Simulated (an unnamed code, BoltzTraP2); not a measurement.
System: AgCl, space group P2_1/m.

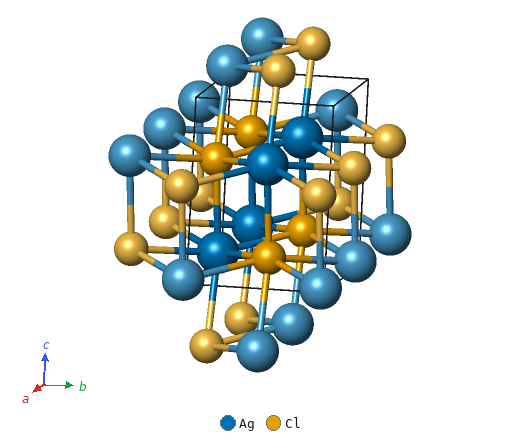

The structure (silver blue, chlorine orange). 2×1×1 cells are drawn. Some periodic images of atoms are drawn too.

It takes space group P2_1/m (No. 11, monoclinic). The conventional cell has a = 3.530 Å, b = 4.011 Å, c = 5.243 Å, α = 90.00°, β = 100.69°, γ = 90.00°. Nearest to Ag lie 6 Cl at 2.67 to 2.73 Å and 2 Ag at 2.94 Å. Nearest to Cl lie 6 Ag at 2.67 to 2.73 Å. Farther neighbours and most contacts between anions are not listed.

```xyz
4
Lattice="3.5300 0.0000 0.0000 0.0000 4.0110 0.0000 -0.9726 0.0000 5.1520" Properties=species:S:1:pos:R:3 pbc="T T T"
Ag    0.2971    1.0027    1.0312
Ag    2.2603    3.0082    4.1208
Cl    0.4471    1.0027    3.7413
Cl    2.1104    3.0082    1.4107
```

Level of theory: DFT PBEsol, scalar-relativistic, plane waves, PAW, in the unnamed code. Settings: cutoff 420 eV, 8×8×6 k-mesh, fixed occupations. The relaxation-time mobilities include in-scattering, computed again from the inputs after a first pass without it. The continuum model cannot tell whether a carrier traps itself on a few atoms, as holes do in many halides and oxides. Two models stand side by side: the polaron model dresses the carrier and counts polar modes alone, while the relaxation-time model keeps the bare mass and adds acoustic and impurity scattering, so their mobilities need not agree. Hellwarth's formula also reads low where kT is well under the phonon energy, by about 3kT/2ħω.

The database entry behind the starting cell lists a pressure of 8.6 GPa, so it need not match the best structure at ambient conditions.

Question: Predict the Born charge (rows field, columns displacement).

Neutrality makes the Born charges add up to zero. The most electronegative element, Cl, alone carries negative charge. Symmetry leaves 2 kinds of site among the 4 atoms, and equivalent atoms share their principal values. Mean Born charge (rows field, columns displacement): Ag1 1.41, Cl3 -1.41 e.

Born charge (rows field, columns displacement) (e), principal values of the symmetric part by kind of site:

```csv
atom,atoms with these values,low,middle,high,mean
Ag1,2,1.32,1.42,1.48,1.41
Cl3,2,-1.48,-1.42,-1.32,-1.41
```

In full for Cl3:

```
-1.42  0.00  0.08
 0.00 -1.42  0.00
 0.08  0.00 -1.38
```

Wall times in the study that this comes from, which may hold more runs than are used here (AgCl, 4 atoms), all on 2 threads of Intel Xeon Platinum 8375C at 2.90GHz (Ice Lake), shared host:

| program | run | level | k-mesh | cutoff | dense mesh | runs | wall time |
| --- | --- | --- | --- | --- | --- | --- | --- |
| unnamed code | SCF | PBEsol | 6×4×4 | 420 eV | – | 1 | 1.8 s |
| unnamed code | relaxation of atoms | PBEsol | 8×8×6 | 420 eV | – | 1 | 32 s |
| unnamed code | SCF, dense-mesh levels and bands, from a saved state | PBEsol | 8×8×6 | 420 eV | 12×12×8 | 1 | 15 s |
| unnamed code | SCF and states at listed k-points, from a saved state | PBEsol | 8×8×6 | 420 eV | – | 1 | 8.5 s |
| BoltzTraP2 | BoltzTraP2 interpolation and integration | PBEsol | – | – | 12×12×8 | 1 | 6 s |
| unnamed code | relaxation of atoms and states at listed k-points | PBEsol | 6×6×4 | 420 eV | – | 8 | 7.9 to 13 s each |
| unnamed code | relaxation of atoms | PBEsol | 6×6×4 | 420 eV | – | 1 | 7.9 s |
| unnamed code | DFPT phonons | PBEsol | 8×8×6 | 420 eV | – | 1 | 3.4 min |
| unnamed code | SCF | BLYP | 8×8×6 | 420 eV | – | 1 | 5.6 s |
| unnamed code | SCF, dense-mesh levels and bands, from a saved state | BLYP | 8×8×6 | 420 eV | 12×12×8 | 1 | 15 s |
| unnamed code | SCF and states at listed k-points, from a saved state | BLYP | 8×8×6 | 420 eV | – | 1 | 8.7 s |
| BoltzTraP2 | BoltzTraP2 interpolation and integration | BLYP | – | – | 12×12×8 | 1 | 4.6 s |

[Launcher and loader lines and one remark on files are left out of these logs.]

[Logs are printed without paths, hosts, clocks, repeated set-up lines and the standing remarks that a program may print on its own settings, such as how far it seeks lower states.]

[Hosts, paths, dates, database ids (printed as entryN), source tags and the programs' standing remarks are cut or masked in the printed files.]
